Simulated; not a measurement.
# Atomic motion in the optical modes of ScGa₃

ScGa₃, cubic, space group Pm3̄m (No. 221); a = 4.075 Å. Drawn is one of the zone-centre modes. The arrows give direction and relative size of each atom's displacement. Modes computed with r²SCAN by linear response, at the computed lattice constants.

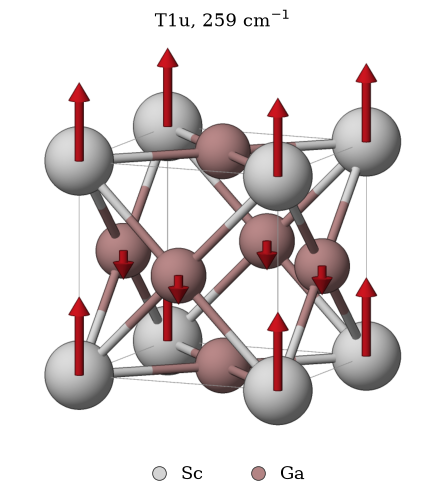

The T1u mode at 259 cm⁻¹ is threefold, so the motion can also point elsewhere; in it Sc has 69 % of the kinetic energy.

Run time: 6.5 min on 4 threads of Intel Xeon at 2.70GHz, shared host (DFPT phonons, r2SCAN, ScGa3, 4 atoms, k-mesh 12×12×12, cutoff 500 eV).
